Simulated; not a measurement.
# The substitutional impurity Cl_N in GaN (F-43m) at charge −1, part 2 of 2

How does the lattice of GaN (F-43m) respond to Cl_N at charge −1, and which states lie at the filling edge? The model is a cell of 54 host atoms with 1 N taken out and 1 Cl put in.

Plane-wave PAW DFT, r2SCAN; relaxation and single points of a defect supercell at fixed charge in a uniform background.

So far: The starting structure; Relaxation, r2SCAN.

## Step 2: Relaxation, r2SCAN (continued)

Level of this step: plane-wave PAW DFT, r2SCAN; relaxation of all atoms of a defect supercell at fixed charge in a uniform background; PAW set soft_1.

Relaxation path:

| step | energy less that of the first step (eV) | largest force component (eV/Å) |
| --- | --- | --- |
| 1 | 0.0000 | 5.8341 |
| 2 | -5.0392 | 2.3668 |
| 3 | -7.0123 | 0.9652 |
| 4 | -7.4916 | 0.5060 |
| 5 | -7.5831 | 0.4456 |
| 6 | -7.7161 | 0.4147 |
| 7 | -6.6804 | 2.3393 |
| 8 | -7.8071 | 0.2409 |
| 9 | -7.8305 | 0.1410 |
| 10 | -7.8357 | 0.0534 |
| 11 | -7.7033 | 0.3701 |
| 12 | -7.8294 | 0.1274 |
| 13 | -7.8375 | 0.0097 |

Relaxation steps 7, 11, 12 were tried and not accepted.

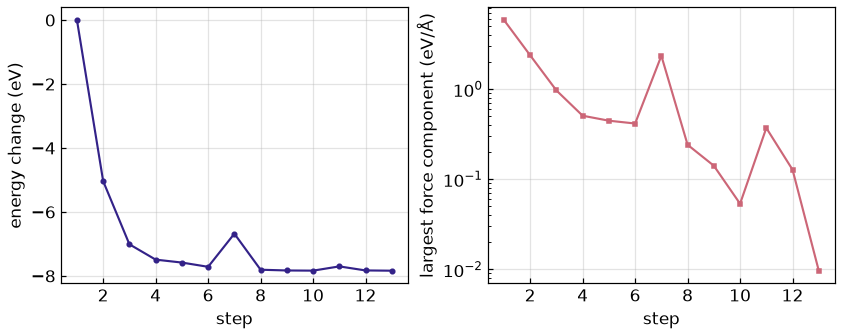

Energy and largest force along the relaxation.

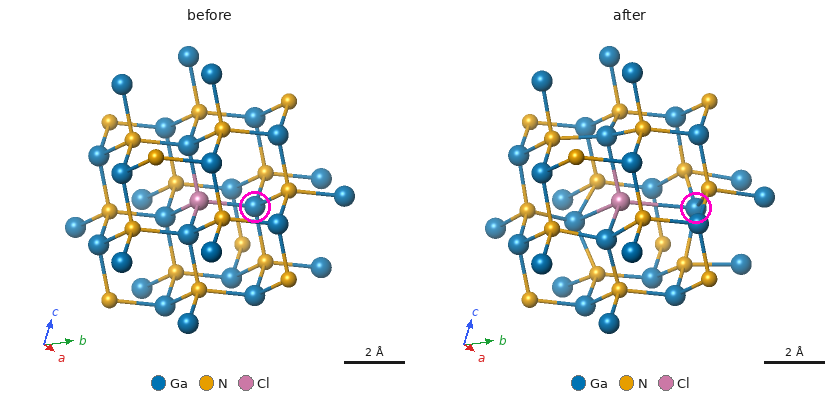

Before and after: the atoms that start within 5 Å of the centre. Ga33, which moves most, is ringed if it is among them.

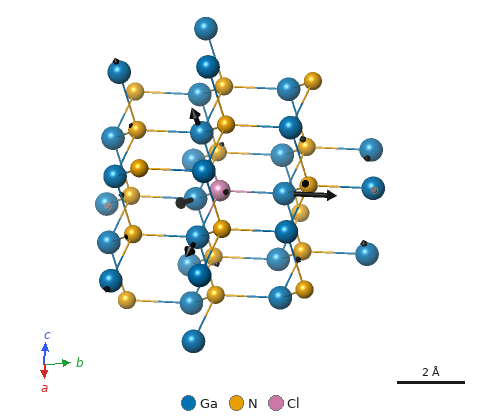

Displacements in the relaxation from the typed sites near the centre, exaggerated, the mean shift taken out; the longest in the cell stands for 0.72 Å.

The atoms that moved most (Å, from the sites as typed, ahead of the random displacement, the mean shift of all atoms taken out):

| atom | dx | dy | dz | length |
| --- | --- | --- | --- | --- |
| Ga33 | 0.423 | -0.403 | 0.423 | 0.721 |
| Ga27 | -0.356 | -0.321 | -0.356 | 0.597 |
| Ga29 | 0.172 | 0.206 | -0.192 | 0.330 |
| Ga45 | -0.192 | 0.205 | 0.172 | 0.330 |
| N34 | 0.020 | 0.115 | 0.021 | 0.119 |
| Ga21 | -0.037 | -0.103 | -0.037 | 0.115 |
| N32 | -0.108 | -0.008 | 0.022 | 0.111 |
| N16 | 0.022 | -0.008 | -0.108 | 0.110 |

The largest force component ends at 0.0097 eV/Å, within the tolerance of 0.02 eV/Å. The energy fell by 7.84 eV, counted from the randomly displaced start.

Neighbours of Cl28 at the end:

| atom | distance (Å) |
| --- | --- |
| Ga45 | 2.325 |
| Ga29 | 2.326 |
| Ga27 | 2.503 |
| Ga33 | 2.620 |
| N32 | 3.145 |
| N16 | 3.146 |
| N26 | 3.154 |
| N10 | 3.154 |
| N44 | 3.192 |
| N12 | 3.192 |
| N34 | 3.211 |

## Step 3: Single point

This run also reports how far each state near the gap is spread, and the spin density at the nuclei.

The input, qm1_M1.point/input.yaml:

```yaml
crystal:
  checkpoint: "../qm1_M1.relax.run"
  host: checkpoint
total_charge: -1
basis:
  ecutwfc: 500
  xc_grid: 2
hamiltonian:
  xc: r2scan
  pseudopotentials: { kind: paw, paw: { folder: soft_1 } }
kpoints:
  mp_grid: { grid: [2, 2, 2], shift: [0.5, 0.5, 0.5] }
magnetization:
  spin_polarized: true
  initial_magnetization: 1
  spin_locking: { lock_magnetization: hard }
scf:
  occupations: { method: fixed }
  max_iter: 100
output:
  forces: true
  eigenvalues: true
  charged_corrections:
    epsilon: 6.0
    static_epsilon: 10.56
    defect_position: [0.416667, 0.416667, 0.416667]
  eigenstates: { localisation: true }
  populations: true
  efg: {}
checkpoint:
  read: "../qm1_M1.relax.run"
  write: "../qm1_M1.point.run"
  compress: false
  write_wavefunctions: false
  write_every: 100000
```

The run is started by

```bash
> dft run input.yaml --threads 4 --pin off --max-ram 15073MiB --backend cpu --events-out ev --progress --plain --runs-dir out
```

Numbers of over 12 decimals in the logs are rounded to 6 here.

Output:

```text
[...]
crystal.checkpoint: the structure is that of <dir>, a `relax` run, at its step 13: its result, under r2scan at a charge of -1 e; 54 atoms read, 0 with a starting moment; crystal.structure_sha256 for this input is
[...]
Crystal: 54 atoms, lattice volume = 614.353 Å³
Basis set: ecut = 500 eV, 15593 PW (Γ), exchange–correlation on 144×144×144 points (8 copies of the dense FFT grid, shifted against one another)
Bands: 299, of which v1, the nominal top of the filled ones, is band 245 counted from 1 (244 counted from 0)
Symmetry: 1 space group operations
[...]
k-points: 4 of 8 (time reversal used)
[...]
Stability of the state it starts from, as read at its close in the collinear treatment: not read, because the mixer in use, unlike msr1, does not test its closes by its own steps (another_mixer); its run was given moments
Starting moments: Σ|m| = 1 μB on 54 of 54 sites; this step starts from the density that it was given
[...]
SCF iter   1: F=—  HF=-113442.265878 eV  |F-HF|=—  |Δ(HF+E_count)|=         —  Δρ=1.12e-6 (↑1.10e-6 ↓1.12e-6)  dr2=2.06e-8  dr2_τ=9.60e-11  dr2_m=7.64e-12  M=1.000 μB ∫|m|=1.122 μB  β_m=1.20  ethr=1.33e-11  ⟨swp⟩=3.0  Hψ=5885  notcnv=0
[...]
SCF iter   2: F=-113442.265878 eV  HF=-113442.265878 eV  |F-HF|=1.57e-8  |Δ(HF+E_count)|=   1.58e-8  Δρ=8.90e-7 (↑8.86e-7 ↓8.90e-7)  dr2=1.35e-8  dr2_τ=5.88e-11  dr2_m=1.03e-12  M=1.000 μB ∫|m|=1.122 μB  ethr=4.21e-12  ⟨swp⟩=2.0  Hψ=4380  notcnv=0
SCF 1 converged in 2 iterations: F = -113442.265878 eV  dr2 = 1.35e-8
[...]
this state was not tested for a lower state beside it, because the mixer in use, unlike msr1, does not test its closes by its own steps (another_mixer; see scf.mixing.algorithm and scf.lower_state_search)
SCF converged after 2 iterations
Magnetization: 1.0000 μB (245.0000 up, 244.0000 down)
Absolute magnetization: 1.1277 μB (∫|ρ↑−ρ↓|, with the PAW one-centre terms)
[...]
Per-site moments (μB) at R_I (Å): [(0.000305678, 0.788542), (0.00565781, 0.786024), (0.00277046, 0.802696), [... 51 left out ...]
Free energy (F): -113442.265878 eV
[...]
Internal energy: -113442.265878 eV  (E = F + TS)
E sigma→0 (E₀):  -113442.265878 eV
Fermi energy:    12.831641 (↑ 12.831641, ↓ 12.610723) eV
[...]
--- Forces (eV/Å), atoms counted from 1 ---
  atom   1  Ga    -0.00415930    -0.00064975    -0.00438373
  atom   2  N      0.00301917     0.00448802    -0.00166152
  [... 9 atoms left out ...]
  atom  12  N      0.00355543    -0.00091217    -0.00066809
  [... 3 atoms left out ...]
  atom  16  N      0.00239601    -0.00230925     0.00499350
  [... 10 atoms left out ...]
  atom  27  Ga    -0.00223441     0.00016290    -0.00595422
  atom  28  Cl     0.00336507     0.00604105    -0.00100676
  atom  29  Ga    -0.00540730    -0.00795486     0.00519173
  [... 2 atoms left out ...]
  atom  32  N      0.00493369    -0.00367414     0.00249602
  atom  33  Ga    -0.00102777    -0.00388274    -0.00470035
  [... 10 atoms left out ...]
  atom  44  N      0.00063496     0.00451193     0.00263119
  atom  45  Ga     0.00515229    -0.00240623    -0.00647671
  atom  46  N     -0.00854192     0.00218121     0.00323435
  [... 8 atoms left out ...]
  max |Σ_I F_I| component: 4.78e-3 eV/Å
--- PAW observables at the nuclei: V_zz in 10²¹ V/m², potentials from the cell's mean, atoms counted from 1 ---
  [... 22 lines on atoms farther from the defect left out ...]
  atom  12  N  V_zz =    +1.162787   η = 0.5444   by run symmetry: allowed
            electrostatic potential = -517.996942 V   contact ρ = 1412.496932 e/Å³   contact ρ_s (e/Å³): all electrons +0.055394, valence +0.058443
  [... 6 lines on atoms farther from the defect left out ...]
  atom  16  N  V_zz =    -1.316865   η = 0.2235   by run symmetry: allowed
[...]
atom  27  Ga V_zz =   +11.842931   η = 0.1680   by run symmetry: allowed
[...]
atom  28  Cl V_zz =    -4.824349   η = 0.5945   by run symmetry: allowed
[...]
atom  29  Ga V_zz =   +19.018924   η = 0.0843   by run symmetry: allowed
[...]
atom  32  N  V_zz =    -1.319400   η = 0.2226   by run symmetry: allowed
[...]
atom  33  Ga V_zz =    -1.058050   η = 0.7872   by run symmetry: allowed
[...]
atom  44  N  V_zz =    +1.164227   η = 0.5456   by run symmetry: allowed
[...]
atom  45  Ga V_zz =   +18.988240   η = 0.0832   by run symmetry: allowed
[...]
atom  46  N  V_zz =    +1.204865   η = 0.8880   by run symmetry: allowed
[...]
--- Charged-cell corrections in eV (Makov–Payne, q = -1.000 e, ε = 6.000 of the electrons, 10.560 with the ions) ---
[...]
E_corr1          = +0.407697  (monopole, q²α_M/2εL)
  F Makov-Payne    = n/a  (the rows are of the electrons' constant alone; dft place-levels tells what screens the charge)
[...]
--- Band table (eV; the first three rows and the last of 8) ---
[...]
[... further k-points left out ...]
--- Löwdin populations: 54 sites ---
  site symbol       q [e]    m [muB]
     0     Ga     12.1858     0.0023
     1      N      5.8279     0.0078
  [... 9 atoms left out ...]
    11      N      5.8224     0.0046
  [... 3 atoms left out ...]
    15      N      5.8366     0.0177
  [... 10 atoms left out ...]
    26     Ga     12.3466     0.2137
    27     Cl      6.9835     0.0005
    28     Ga     12.2132     0.0018
  [... 2 atoms left out ...]
    31      N      5.8367     0.0178
    32     Ga     12.4710     0.0366
  [... 10 atoms left out ...]
    43      N      5.8224     0.0045
    44     Ga     12.2134     0.0018
    45      N      5.8185     0.0000
  [... 8 atoms left out ...]
  spilling = 0.001940 (of n_electrons = 489.000000)
```

It took 2.3 min on 4 threads of Intel Xeon Platinum 8259CL at 2.50GHz (Skylake/Cascade Lake), shared host; peak memory 4.8 GiB; 8.2 min of CPU time.

States next to the filling edge at the first k-point, on the run's own zero (eigenstates.tsv). The participation number counts the atoms that a state is spread over, of 54; bands count from 0.

| spin | band | energy (eV) | occupation | participation | largest share on | share |
| --- | --- | --- | --- | --- | --- | --- |
| down | 238 | 8.965 | 1.00 | 25.4 | N16 | 0.09 |
| down | 239 | 9.113 | 1.00 | 28.1 | N16 | 0.08 |
| down | 240 | 9.131 | 1.00 | 22.6 | N34 | 0.14 |
| down | 241 | 9.511 | 1.00 | 33.4 | N34 | 0.04 |
| down | 242 | 9.530 | 1.00 | 32.6 | N22 | 0.05 |
| down | 243 | 12.149 | 1.00 | 29.9 | Ga33 | 0.11 |
| down | 244 | 12.904 | 0.00 | 30.9 | Ga33 | 0.12 |
| down | 245 | 13.749 | 0.00 | 24.1 | Ga27 | 0.15 |
| down | 246 | 14.122 | 0.00 | 46.4 | Ga45 | 0.04 |
| down | 247 | 14.196 | 0.00 | 38.9 | Ga29 | 0.06 |
| down | 248 | 14.402 | 0.00 | 40.9 | Cl28 | 0.05 |
| up | 239 | 9.089 | 1.00 | 28.2 | N16 | 0.08 |
| up | 240 | 9.108 | 1.00 | 22.4 | N34 | 0.14 |
| up | 241 | 9.484 | 1.00 | 33.8 | N34 | 0.04 |
| up | 242 | 9.504 | 1.00 | 32.4 | N36 | 0.04 |
| up | 243 | 11.953 | 1.00 | 32.4 | Ga33 | 0.09 |
| up | 244 | 12.526 | 1.00 | 21.3 | Ga27 | 0.11 |
| up | 245 | 13.153 | 0.00 | 40.9 | Ga27 | 0.08 |
| up | 246 | 14.078 | 0.00 | 44.2 | Ga45 | 0.05 |
| up | 247 | 14.182 | 0.00 | 39.0 | Ga29 | 0.06 |
| up | 248 | 14.351 | 0.00 | 41.0 | Cl28 | 0.05 |
| up | 249 | 14.543 | 0.00 | 46.4 | Ga13 | 0.03 |

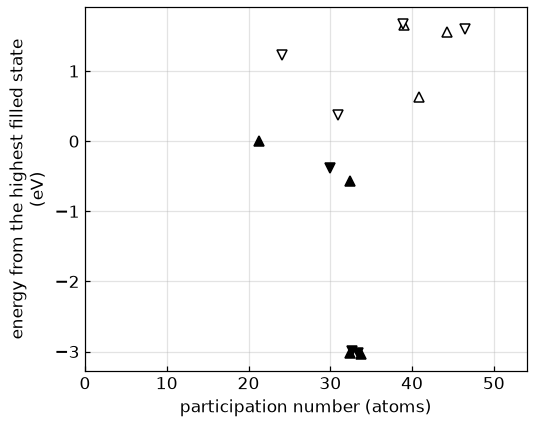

States next to the filling edge at the first k-point: energy against spread. Filled marks are occupied, open marks empty; triangles up and down are the spins.

Under r2SCAN at the first k-point of a 2×2×2 shifted mesh, the highest filled state is spin up, spread over 21 of 54 atoms, and the lowest empty one, 0.38 eV above it, is spin down, spread over 31 of 54 atoms.

Löwdin populations of the atoms near the centre, and their excess over far atoms of the same element, which can also hold differences between inequivalent host sites (the log counts sites from 0):

| atom | distance from the centre (Å) | electrons | excess |
| --- | --- | --- | --- |
| Cl28 | 0.08 | 6.984 | - |
| Ga45 | 2.27 | 12.213 | 0.010 |
| Ga29 | 2.28 | 12.213 | 0.010 |
| Ga27 | 2.55 | 12.347 | 0.143 |
| Ga33 | 2.67 | 12.471 | 0.268 |
| N44 | 3.19 | 5.822 | 0.001 |
| N12 | 3.19 | 5.822 | 0.001 |
| N32 | 3.20 | 5.837 | 0.015 |

The largest moments in the atoms' spheres: N10 0.06, N26 0.06, N22 0.05, Ga27 0.04, N20 0.04, N4 0.04 μB.

Contact couplings A = (2/3) μ0 ge μB gN μN ρs / (2S h), for each element's most abundant magnetic isotope:

| atom | isotope | distance from the centre (Å) | contact spin density (e/Å³) | A (MHz) |
| --- | --- | --- | --- | --- |
| Ga27 | 69Ga | 2.55 | 5.12 | 816.3 |
| Ga33 | 69Ga | 2.67 | 0.567 | 90.3 |
| Ga43 | 69Ga | 3.74 | 0.445 | 70.9 |
| Ga11 | 69Ga | 3.74 | 0.445 | 70.9 |
| Ga23 | 69Ga | 3.75 | 0.340 | 54.2 |
| Ga39 | 69Ga | 3.75 | 0.340 | 54.1 |
| N22 | 14N | 3.25 | 1.07 | 51.4 |
| N10 | 14N | 3.21 | 0.889 | 42.6 |
| N26 | 14N | 3.21 | 0.889 | 42.5 |
| N8 | 14N | 5.49 | 0.824 | 39.5 |

From the caveats of place-levels on the r2SCAN run of this state at a 2×2×2 shifted mesh, each cut to its opening words:

- charge −1 (1 μB): it parts from the run at its places by a charge that spreads by about 1.8 Å along one vector (1.3 Å or more is wide), by its potential at epsilon 6, taken for [...]
- charge −1 (1 μB): a band-filling correction moves a carrier to the host's band edge, which changes its energy by -1.383 eV
- charge −1 (1 μB): its alignment with the host at atomic sites is doubtful: the mean over the far sites moves by +0.0623 eV from their farther parts to their nearer, more than [...]
- charge −1 (1 μB): flagged: stability check not made

## Step 4: Outcome

| Property | Result |
| --- | --- |
| charge | −1 |
| total moment | 1.00 μB, locked in the input |
| energy gained in the first finished relaxation of this state as set up | 7.84 eV, from the randomly displaced start |
| largest displacement from the ideal sites | 0.72 Å |
| neighbours of Cl28 | Ga 2.32, Ga 2.33, Ga 2.50, Ga 2.62, N 3.15, N 3.15, N 3.15, N 3.15, N 3.19, N 3.19 Å |
| move of Cl28 off its site | 0.08 Å |
| highest filled state at the first k-point | spin up, spread over 21 of 54 atoms |
| lowest empty state at the first k-point | 0.38 eV above it, spin down, spread over 31 of 54 atoms |

**Reading.** At charge −1 the cell relaxes by 7.84 eV from its start (a figure that depends in part on that start) in its first finished relaxation; after the last one (r2SCAN) atoms stand up to 0.72 Å from the ideal sites; at the first k-point the highest filled state is spread over 21 of 54 atoms and the lowest empty one lies 0.38 eV above it. place-levels (r2SCAN) holds charge −1 at 1 μB, and puts (0/−1) at 2.70 eV (with band filling) (no change of the lowest state) above the valence top, with a gap of 2.17 eV. The energy fell by 7.837 eV from the randomly displaced start; against the sites as typed, Ga33 ends farthest off, by 0.72 Å, once the mean shift is taken out. Against a neutral run at the same places, place-levels reads the difference in charge as wide (1.78 Å where it is widest against the cell, wide from 1.35 Å); the carrier so read can be that of either run. Under r2SCAN at a 2×2×2 shifted mesh, the place-levels run that reads this state adds a band-filling term of -1.38 eV, which it does where it finds carriers beyond a band edge of the host. Under r2SCAN the spin or a carrier reads as spread out; as far as it is, those hyperfine couplings shrink as the cell grows and aren't those of a centre alone. Limits: r2SCAN makes the gap too small and tends to spread out bound carriers.

[Logs are printed without paths, hosts, clocks, repeated set-up lines and the standing remarks that a program may print on its own settings, such as how far it seeks lower states.]

[Hosts, paths, dates, database ids (printed as entryN), source tags and the programs' standing remarks are cut or masked in the printed files.]

[A defect's name tells the site on which it was built; relaxed atoms can leave that site.]

[For some hosts the program warned that the k-mesh of the response run may be too coarse for force constants and the static dielectric constant; such warnings are not shown here.]
